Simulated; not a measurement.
# SiGeC (triplet): correlated methods under varied settings

Aim: run SiGeC (triplet) at one geometry under a spread of methods and options, and see what each costs and gives.

Computed with an electronic-structure code, Gaussian basis. Level: the settings change from run to run.

20 further runs of the same task are left out: 9 that didn't finish, 11 set aside as unsound or not needed.

### 1 The geometry

The geometry is a PBE0/def2-TZVP stationary point (not a proven minimum). No spin-orbit coupling is included. The filled d shell of Ge may be among the frozen orbitals whatever the setting's name suggests; the logs give the count.

3 atoms, charge 0, spin multiplicity 3.

Atoms are counted from 1 here; the program's logs count them from 0.

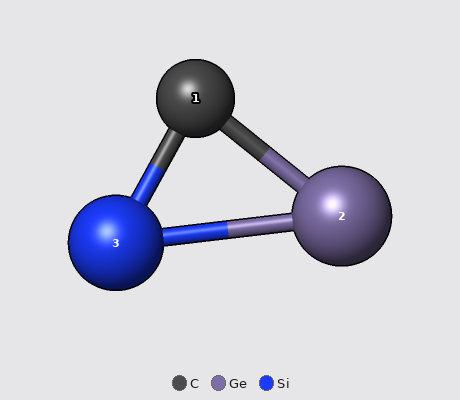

The structure; carbon dark grey, germanium purple, silicon blue; atoms are numbered from 1 in the order of the file.

### 2 HF/cc-pVDZ

Input file in.yaml:

```yaml
crystal:
  periodic: [false, false, false]
  atoms:
    - {symbol: C, position_ang: [0.000000, -1.189587, -0.766512]}
    - {symbol: Ge, position_ang: [0.000000, 0.073797, 0.755332]}
    - {symbol: Si, position_ang: [0.000000, 0.317856, -1.625785]}
basis:
  gaussian: {orbitals: cc-pVDZ, point_charges: [{charge: 1.00, position_ang: [3.893, -0.668, -0.479]}]}
magnetization: {spin_polarized: true, initial_magnetization: 2}
hamiltonian: {xc: hf}
scf: {lower_state_search: light}
output: {orbitals: {seedname: orbitals}}
```

Run with:

```
dft run in.yaml --threads 1 --pin off --events-out ev --progress --plain --max-ram 2393MiB
```

What it wrote:

```text
Functional definition: HF
  name "HF"
  cite "Fock, Z. Phys. 61, 126 (1930) doi:10.1007/BF01340294"
  parent pbe
  exchange = exact_x
  correlation = 0
647 factors; integrals over basis functions are off by at most 8.2e-4 eV
mean field evaluation 1: about -65358.4723 eV, gradient 1.8e1 eV
mean field evaluation 2: about -65358.4801 eV, gradient 1.8e1 eV
mean field evaluation 4: about -65360.8891 eV, gradient 2.4e0 eV
mean field evaluation 8: about -65361.2207 eV, gradient 7.0e-1 eV
mean field evaluation 16: about -65361.3315 eV, gradient 2.1e-5 eV
mean field evaluation 32: about -65361.0083 eV, gradient 9.1e-1 eV
mean field evaluation 64: about -65357.4065 eV, gradient 1.4e1 eV
mean field evaluation 96: about -65360.7886 eV, gradient 9.9e-1 eV
mean field evaluation 128: about -65361.3238 eV, gradient 2.1e-1 eV
mean field evaluation 160: about -65360.1124 eV, gradient 4.2e-1 eV
mean field evaluation 192: about -65361.0222 eV, gradient 1.3e0 eV
mean field evaluation 224: about -65361.3315 eV, gradient 3.0e-5 eV
mean field -65361.33145625 eV, -2401.9846275155 hartree, gradient 2.1e-5 eV, S^2 2.160437; 4 other end points of the search recorded, 0 dependent functions left out
reference -65361.33145625 eV, -2401.9846275155 hartree; 27, 25 occupied and 32, 34 virtual orbitals, 647 factors
Total energy: -65361.33145625 eV, -2401.9846275155 hartree
```

Run time: 6 s. Hardware: 1 thread of Arm Neoverse V1, shared host.

From the report: ⟨S²⟩ of the determinant 2.160 (pure triplet: 2.00).

### 3 HF/6-31G

Input file in.yaml:

```yaml
crystal:
  periodic: [false, false, false]
  atoms:
    - {symbol: C, position_ang: [0.000000, -1.189587, -0.766512]}
    - {symbol: Ge, position_ang: [0.000000, 0.073797, 0.755332]}
    - {symbol: Si, position_ang: [0.000000, 0.317856, -1.625785]}
basis:
  gaussian: {orbitals: 6-31G}
magnetization: {spin_polarized: false, initial_magnetization: 2}
hamiltonian: {xc: hf}
output: {orbitals: {seedname: orbitals}}
```

The command is unchanged.

What it wrote:

```text
Functional definition: HF
  name "HF"
  cite "Fock, Z. Phys. 61, 126 (1930) doi:10.1007/BF01340294"
  parent pbe
  exchange = exact_x
  correlation = 0
517 factors; integrals over basis functions are off by at most 3.1e-4 eV
mean field evaluation 1: about -65348.2820 eV, gradient 1.9e1 eV
mean field evaluation 2: about -65348.3666 eV, gradient 1.9e1 eV
mean field evaluation 4: about -65350.1626 eV, gradient 2.3e0 eV
mean field evaluation 8: about -65350.4248 eV, gradient 1.3e0 eV
mean field evaluation 16: about -65350.5731 eV, gradient 5.2e-2 eV
mean field evaluation 32: about -65350.5070 eV, gradient 8.3e-1 eV
mean field evaluation 64: about -65349.7695 eV, gradient 1.5e0 eV
mean field evaluation 96: about -65349.8915 eV, gradient 7.7e-1 eV
mean field evaluation 128: about -65349.4880 eV, gradient 8.5e-1 eV
mean field evaluation 160: about -65350.0604 eV, gradient 2.3e0 eV
mean field -65350.57311272 eV, -2401.5892656829 hartree, gradient 2.2e-5 eV, S^2 2.000000; 1 other end points of the search recorded, 0 dependent functions left out
reference -65350.57311272 eV, -2401.5892656829 hartree; 27, 25 occupied and 24, 26 virtual orbitals, 517 factors
Total energy: -65350.57311272 eV, -2401.5892656829 hartree
```

Wall time 1.9 s (1 thread of Arm Neoverse V1, shared host).

### 4 MRCISD+Q(relaxed)(6,6)/STO-3G

in.yaml, as its differences from that of step 3:

```diff
@@ -7,5 +7,5 @@
 basis:
-  gaussian: {orbitals: 6-31G}
+  gaussian: {orbitals: STO-3G}
 magnetization: {spin_polarized: false, initial_magnetization: 2}
-hamiltonian: {xc: hf}
-output: {orbitals: {seedname: orbitals}}
+correlation: {method: fic_mrcisd_q_relaxed, electrons: outside_noble_gas, active_space: {window: {electrons: 6, orbitals: 6}}}
+accuracy: high
```

Same command.

What it wrote:

```text
Functional definition: HF
  name "HF"
  cite "Fock, Z. Phys. 61, 126 (1930) doi:10.1007/BF01340294"
  parent pbe
  exchange = exact_x
  correlation = 0
510 factors; integrals over basis functions are off by at most 3.6e-9 eV
mean field evaluation 1: about -64612.2006 eV, gradient 1.5e1 eV
mean field evaluation 2: about -64612.2412 eV, gradient 1.5e1 eV
mean field evaluation 4: about -64613.6480 eV, gradient 2.2e0 eV
mean field evaluation 8: about -64613.9593 eV, gradient 3.2e-1 eV
mean field evaluation 16: about -64613.9743 eV, gradient 4.0e-7 eV
mean field evaluation 32: about -64611.7546 eV, gradient 3.1e-2 eV
mean field evaluation 64: about -64613.3257 eV, gradient 3.8e0 eV
mean field evaluation 96: about -64611.6385 eV, gradient 1.7e0 eV
mean field evaluation 128: about -64613.9064 eV, gradient 5.3e-1 eV
mean field -64613.97427770 eV, -2374.5197577808 hartree, gradient 1.9e-8 eV, S^2 2.000000; 15 other end points of the search recorded, 0 dependent functions left out
reference -64613.97427770 eV, -2374.5197577808 hartree; 27, 25 occupied and 5, 7 virtual orbitals, 510 factors
state -64615.82322880 eV, -2374.5877054805 hartree
contracted CI cycle   1: correlation -0.00000000 eV, -0.0000000000 hartree, residual 9.11e0 eV
contracted CI cycle   2: correlation -2.38929207 eV, -0.0878048640 hartree, residual 2.53e0 eV
contracted CI cycle   3: correlation -2.62973572 eV, -0.0966410051 hartree, residual 1.07e0 eV
contracted CI cycle   4: correlation -2.66670937 eV, -0.0979997617 hartree, residual 5.41e-1 eV
contracted CI cycle   5: correlation -2.67895146 eV, -0.0984496504 hartree, residual 3.43e-1 eV
contracted CI cycle   6: correlation -2.68396323 eV, -0.0986338293 hartree, residual 2.13e-1 eV
contracted CI cycle   7: correlation -2.68644041 eV, -0.0987248640 hartree, residual 1.64e-1 eV
contracted CI cycle   8: correlation -2.68770763 eV, -0.0987714338 hartree, residual 1.04e-1 eV
contracted CI cycle   9: correlation -2.68819433 eV, -0.0987893194 hartree, residual 5.57e-2 eV
contracted CI cycle  10: correlation -2.68830409 eV, -0.0987933531 hartree, residual 2.89e-2 eV
contracted CI cycle  11: correlation -2.68833448 eV, -0.0987944699 hartree, residual 1.51e-2 eV
contracted CI cycle  12: correlation -2.68834375 eV, -0.0987948104 hartree, residual 6.63e-3 eV
contracted CI cycle  13: correlation -2.68834547 eV, -0.0987948738 hartree, residual 3.09e-3 eV
contracted CI cycle  14: correlation -2.68834578 eV, -0.0987948854 hartree, residual 1.49e-3 eV
contracted CI cycle  15: correlation -2.68834586 eV, -0.0987948882 hartree, residual 6.36e-4 eV
contracted CI cycle  16: correlation -2.68834588 eV, -0.0987948887 hartree, residual 2.84e-4 eV
contracted CI cycle  17: correlation -2.68834588 eV, -0.0987948888 hartree, residual 1.39e-4 eV
contracted CI cycle  18: correlation -2.68834588 eV, -0.0987948888 hartree, residual 6.53e-5 eV
contracted CI cycle  19: correlation -2.68834588 eV, -0.0987948888 hartree, residual 3.02e-5 eV
contracted CI cycle  20: correlation -2.68834588 eV, -0.0987948888 hartree, residual 1.29e-5 eV
contracted CI cycle  21: correlation -2.68834588 eV, -0.0987948888 hartree, residual 4.89e-6 eV
contracted CI cycle  22: correlation -2.68834588 eV, -0.0987948888 hartree, residual 1.95e-6 eV
contracted CI cycle  23: correlation -2.68834588 eV, -0.0987948888 hartree, residual 8.20e-7 eV
state -64615.82322880 eV, -2374.5877054805 hartree; corrected -64618.83284447 eV, -2374.6983068162 hartree
Total energy: -64618.83284447 eV, -2374.6983068162 hartree
```

Wall time 9 s (1 thread of Arm Neoverse V1, shared host).

From the report: 208 determinants; active occupations 1.95, 1.87, 1.02, 0.98, 0.13, 0.05.

### 5 BCCD(T) on ROHF/cc-pVDZ

Input file in.yaml:

```yaml
crystal:
  periodic: [false, false, false]
  atoms:
    - {symbol: C, position_ang: [0.000000, -1.189587, -0.766512]}
    - {symbol: Ge, position_ang: [0.000000, 0.073797, 0.755332]}
    - {symbol: Si, position_ang: [0.000000, 0.317856, -1.625785]}
basis:
  gaussian: {orbitals: cc-pVDZ}
magnetization: {spin_polarized: false, initial_magnetization: 2}
correlation: {method: bccd_t, electrons: outside_noble_gas}
scf: {lower_state_search: off}
output: {forces: true}
```

The command is unchanged.

What it wrote:

```text
Functional definition: HF
  name "HF"
  cite "Fock, Z. Phys. 61, 126 (1930) doi:10.1007/BF01340294"
  parent pbe
  exchange = exact_x
  correlation = 0
these checks for a lower state are left out or cut short: starts, cluster_reference, orbital_swaps, neighbouring_geometries, increment
647 factors; integrals over basis functions are off by at most 8.2e-4 eV
mean field evaluation 1: about -65358.4623 eV, gradient 2.2e1 eV
mean field evaluation 2: about -65358.4697 eV, gradient 2.2e1 eV
mean field evaluation 4: about -65360.5262 eV, gradient 2.7e0 eV
mean field evaluation 8: about -65360.8014 eV, gradient 5.3e-1 eV
mean field evaluation 16: about -65360.8400 eV, gradient 4.7e-6 eV
mean field -65360.84002891 eV, -2401.9665678937 hartree, gradient 4.7e-6 eV, S^2 2.000000; 0 other end points of the search recorded, 0 dependent functions left out
20 core orbitals not correlated: weight in the atoms' cores, before any rotation towards them, 0.999 or more for the frozen orbitals, at most 0.001 for the correlated occupied ones
reference -65360.84002891 eV, -2401.9665678937 hartree; 7, 5 occupied and 32, 34 virtual orbitals, 647 factors
second order -7.21192288 eV of doubles, -0.14618790 eV of singles
cycle   1  -7.55994719 eV  change   -2.0e-1 eV  update   1.2e-1
cycle   2  -7.91412858 eV  change   -3.5e-1 eV  update   4.3e-2
cycle   3  -7.99087374 eV  change   -7.7e-2 eV  update   3.2e-2
cycle   4  -8.00088412 eV  change   -1.0e-2 eV  update   2.1e-2
cycle   5  -8.00245402 eV  change   -1.6e-3 eV  update   1.8e-2
cycle   6  -8.00516259 eV  change   -2.7e-3 eV  update   1.4e-2
cycle   7  -8.00951297 eV  change   -4.4e-3 eV  update   1.2e-2
cycle   8  -8.02281230 eV  change   -1.3e-2 eV  update   8.8e-3
cycle   9  -8.00117359 eV  change    2.2e-2 eV  update   5.8e-3
cycle  10  -8.01062796 eV  change   -9.5e-3 eV  update   3.0e-3
cycle  11  -8.00339031 eV  change    7.2e-3 eV  update   2.0e-3
cycle  12  -8.00491670 eV  change   -1.5e-3 eV  update   9.1e-4
cycle  13  -8.00561500 eV  change   -7.0e-4 eV  update   4.6e-4
cycle  14  -8.00643408 eV  change   -8.2e-4 eV  update   2.1e-4
cycle  15  -8.00612546 eV  change    3.1e-4 eV  update   1.1e-4
cycle  16  -8.00602836 eV  change    9.7e-5 eV  update   6.7e-5
cycle  17  -8.00620353 eV  change   -1.8e-4 eV  update   3.6e-5
cycle  18  -8.00617995 eV  change    2.4e-5 eV  update   2.3e-5
cycle  19  -8.00615562 eV  change    2.4e-5 eV  update   1.4e-5
cycle  20  -8.00615022 eV  change    5.4e-6 eV  update   7.9e-6
cycle  21  -8.00614539 eV  change    4.8e-6 eV  update   4.1e-6
cycle  22  -8.00614555 eV  change   -1.7e-7 eV  update   1.9e-6
cycle  23  -8.00614472 eV  change    8.3e-7 eV  update   1.0e-6
cycle  24  -8.00614514 eV  change   -4.2e-7 eV  update   6.2e-7
cycle  25  -8.00614559 eV  change   -4.5e-7 eV  update   4.0e-7
cycle  26  -8.00614579 eV  change   -2.1e-7 eV  update   2.8e-7
perturbative correction -0.58677069 eV, -0.0215634253 hartree
the calculation of the forces begins
Total energy: -65369.43294539 eV, -2402.2823517502 hartree
Atom 0 at     0.000000    -1.189587    -0.766512 Å, force     0.000000    -1.405594     0.241006 eV/Å
Atom 1 at     0.000000     0.073797     0.755332 Å, force    -0.000000     0.275089     0.776317 eV/Å
Atom 2 at     0.000000     0.317856    -1.625785 Å, force    -0.000000     1.130505    -1.017323 eV/Å
Dipole moment:    -0.000000     0.323882    -0.020931 e Å
Checks for a lower state left out: starts, cluster_reference, orbital_swaps, neighbouring_geometries, increment
```

Wall time 9.5 s (1 thread of Arm Neoverse V1, shared host).

From the report: correlation -8.5929 eV; largest double amplitude 0.09.

### 6 BCCD(T) on ROHF/def2-SVP

Input file in.yaml:

```yaml
crystal:
  periodic: [false, false, false]
  atoms:
    - {symbol: C, position_ang: [0.000000, -1.189587, -0.766512]}
    - {symbol: Ge, position_ang: [0.000000, 0.073797, 0.755332]}
    - {symbol: Si, position_ang: [0.000000, 0.317856, -1.625785]}
basis:
  gaussian: {orbitals: def2-SVP}
magnetization: {spin_polarized: false, initial_magnetization: 2}
correlation: {method: bccd_t, electrons: outside_noble_gas, diis_vectors: 4}
```

Launched as before.

What it wrote:

```text
Functional definition: HF
  name "HF"
  cite "Fock, Z. Phys. 61, 126 (1930) doi:10.1007/BF01340294"
  parent pbe
  exchange = exact_x
  correlation = 0
626 factors; integrals over basis functions are off by at most 7.8e-4 eV
mean field evaluation 1: about -65348.4329 eV, gradient 2.3e1 eV
mean field evaluation 2: about -65348.4633 eV, gradient 2.3e1 eV
mean field evaluation 4: about -65350.6322 eV, gradient 2.7e0 eV
mean field evaluation 8: about -65350.9036 eV, gradient 9.5e-1 eV
mean field evaluation 16: about -65350.9959 eV, gradient 6.0e-2 eV
mean field evaluation 32: about -65350.9897 eV, gradient 2.3e-1 eV
mean field evaluation 64: about -65350.9960 eV, gradient 1.2e-6 eV
mean field evaluation 96: about -65350.4953 eV, gradient 4.1e0 eV
mean field evaluation 128: about -65350.8455 eV, gradient 2.0e0 eV
mean field evaluation 160: about -65350.2926 eV, gradient 1.7e0 eV
mean field evaluation 192: about -65350.2545 eV, gradient 1.5e-2 eV
mean field evaluation 224: about -65348.9606 eV, gradient 2.3e-2 eV
mean field evaluation 256: about -65349.0838 eV, gradient 2.3e-2 eV
mean field evaluation 288: about -65349.0004 eV, gradient 2.8e-3 eV
mean field evaluation 320: about -65348.4013 eV, gradient 9.8e-1 eV
mean field evaluation 352: about -65346.2716 eV, gradient 1.3e-1 eV
mean field evaluation 384: about -65345.8214 eV, gradient 5.5e-1 eV
mean field evaluation 416: about -65346.2716 eV, gradient 1.4e-2 eV
mean field evaluation 448: about -65350.2545 eV, gradient 1.4e-3 eV
mean field evaluation 480: about -65349.0848 eV, gradient 3.3e-1 eV
mean field evaluation 512: about -65349.0127 eV, gradient 4.1e0 eV
mean field evaluation 544: about -65348.5735 eV, gradient 3.8e-1 eV
mean field evaluation 576: about -65348.8736 eV, gradient 8.4e-1 eV
mean field evaluation 608: about -65348.4337 eV, gradient 3.8e0 eV
mean field evaluation 640: about -65348.8160 eV, gradient 9.9e0 eV
mean field evaluation 672: about -65350.3384 eV, gradient 7.7e-1 eV
mean field evaluation 704: about -65349.0838 eV, gradient 4.6e-4 eV
mean field evaluation 736: about -65346.2715 eV, gradient 8.1e-2 eV
mean field -65350.99598918 eV, -2401.6048061065 hartree, gradient 2.6e-6 eV, S^2 2.000000; 19 other end points of the search recorded, 0 dependent functions left out
mean field evaluation 768: about -65351.3215 eV, gradient 3.9e-1 eV
mean field evaluation 800: about -65351.0808 eV, gradient 1.9e0 eV
determinant -65350.99598918 eV, -2401.6048061065 hartree, with singles and doubles -65358.95688679 eV, -2401.8973636975 hartree
determinant -65350.30287576 eV, -2401.5793346579 hartree, with singles and doubles -65358.56421677 eV, -2401.8829333402 hartree
determinant -65350.25448816 eV, -2401.5775564463 hartree, with singles and doubles -65357.87268944 eV, -2401.8575201795 hartree
determinant -65349.08379444 eV, -2401.5345342457 hartree, with singles and doubles -65356.81776302 eV, -2401.8187523486 hartree
determinant -65349.00043422 eV, -2401.5314708141 hartree, with singles and doubles -65357.28685318 eV, -2401.8359910942 hartree
determinant -65348.96070522 eV, -2401.5300108003 hartree, with singles and doubles -65357.39925460 eV, -2401.8401217703 hartree
determinant -65348.58144609 eV, -2401.5160732845 hartree, with singles and doubles -65357.19619954 eV, -2401.8326596344 hartree
determinant -65348.33589170 eV, -2401.5070493271 hartree, with singles and doubles -65356.85723402 eV, -2401.8202028812 hartree
determinant -65350.99598918 eV, -2401.6048061065 hartree, with singles and doubles -65358.99643531 eV, -2401.8988170787 hartree
determinant -65350.30287576 eV, -2401.5793346579 hartree, with singles and doubles -65358.34545154 eV, -2401.8748938664 hartree
mean field evaluation 832: about -65350.7042 eV, gradient 5.2e0 eV
20 core orbitals not correlated: weight in the atoms' cores, before any rotation towards them, 0.999 or more for the frozen orbitals, at most 0.001 for the correlated occupied ones
reference -65350.99598918 eV, -2401.6048061065 hartree; 7, 5 occupied and 37, 39 virtual orbitals, 626 factors
second order -7.16268099 eV of doubles, -0.14380254 eV of singles
cycle   1  -7.91923099 eV  change    8.1e-2 eV  update   4.4e-2
cycle   2  -7.98536043 eV  change   -6.6e-2 eV  update   1.3e-2
cycle   3  -7.96403166 eV  change    2.1e-2 eV  update   6.0e-3
cycle   4  -7.96215719 eV  change    1.9e-3 eV  update   3.1e-3
cycle   5  -7.96192619 eV  change    2.3e-4 eV  update   1.8e-3
cycle   6  -7.96257790 eV  change   -6.5e-4 eV  update   1.2e-3
cycle   7  -7.96225303 eV  change    3.2e-4 eV  update   8.8e-4
cycle   8  -7.96188277 eV  change    3.7e-4 eV  update   7.2e-4
cycle   9  -7.96181984 eV  change    6.3e-5 eV  update   5.9e-4
cycle  10  -7.96138075 eV  change    4.4e-4 eV  update   4.9e-4
cycle  11  -7.96126470 eV  change    1.2e-4 eV  update   3.7e-4
cycle  12  -7.96108102 eV  change    1.8e-4 eV  update   2.7e-4
cycle  13  -7.96098134 eV  change    1.0e-4 eV  update   1.9e-4
cycle  14  -7.96094250 eV  change    3.9e-5 eV  update   1.3e-4
cycle  15  -7.96090840 eV  change    3.4e-5 eV  update   8.9e-5
cycle  16  -7.96089904 eV  change    9.4e-6 eV  update   5.8e-5
cycle  17  -7.96087576 eV  change    2.3e-5 eV  update   4.5e-5
cycle  18  -7.96087345 eV  change    2.3e-6 eV  update   3.5e-5
cycle  19  -7.96085999 eV  change    1.3e-5 eV  update   2.9e-5
cycle  20  -7.96085419 eV  change    5.8e-6 eV  update   2.5e-5
cycle  21  -7.96084852 eV  change    5.7e-6 eV  update   2.1e-5
cycle  22  -7.96084272 eV  change    5.8e-6 eV  update   1.9e-5
cycle  23  -7.96083845 eV  change    4.3e-6 eV  update   1.5e-5
cycle  24  -7.96083098 eV  change    7.5e-6 eV  update   1.1e-5
cycle  25  -7.96082948 eV  change    1.5e-6 eV  update   8.3e-6
cycle  26  -7.96082424 eV  change    5.2e-6 eV  update   6.2e-6
perturbative correction -0.59402929 eV, -0.0218301738 hartree
Total energy: -65359.55084271 eV, -2401.9191911749 hartree
```

Run time: 32 s. Hardware: 1 thread of Arm Neoverse V1, shared host.

From the report: correlation -8.5549 eV; largest double amplitude 0.09.

[end of part 1 of 2]
